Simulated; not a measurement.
# K₂Se: how pressure changes the gap

K₂Se, cubic, space group Fm3̄m (No. 225); a = 7.455 Å. The cell was relaxed at a row of set volumes; bands by the unnamed code with LDA.

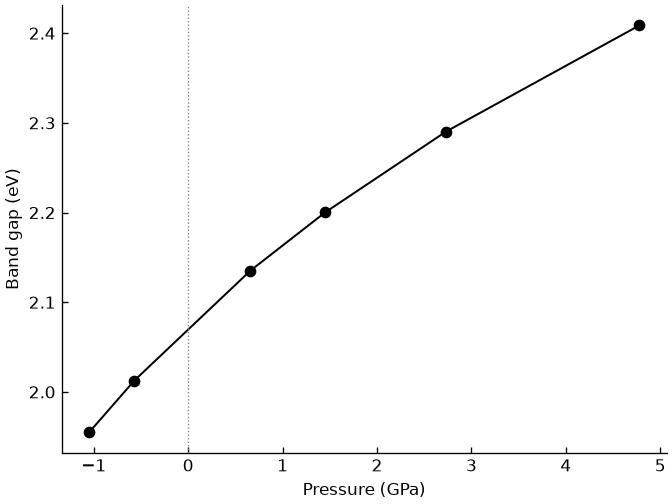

Near zero pressure the gap widens by about 100 meV/GPa. At 4.8 GPa it has come to 2.41 eV. The curve flattens towards high pressure. Negative pressure stands for a crystal that is stretched. The gap itself is probably too small, as LDA gaps mostly are. Spin–orbit coupling is left out.

Unless a measurement is named, the values are calculated.

Wall times in the study that this comes from, which may hold more runs than are used here (unnamed code, LDA, K2Se, 3 atoms, cutoff 420 eV), all on 4 threads of Arm Neoverse V1, shared host:

| run | k-mesh | dense mesh | runs | wall time |
| --- | --- | --- | --- | --- |
| SCF | 4×4×4 | – | 1 | 0.51 s |
| cell relaxation | 6×6×6 | – | 3 | 1.4 to 3.5 s each |
| SCF | 6×6×6 | – | 6 | 0.68 to 0.87 s each |
| SCF, dense-mesh levels and bands, from a saved state | 6×6×6 | 10×10×10 | 6 | 2.1 to 2.3 s each |
| SCF and states at listed k-points, from a saved state | 6×6×6 | – | 6 | 2.9 to 4 s each |
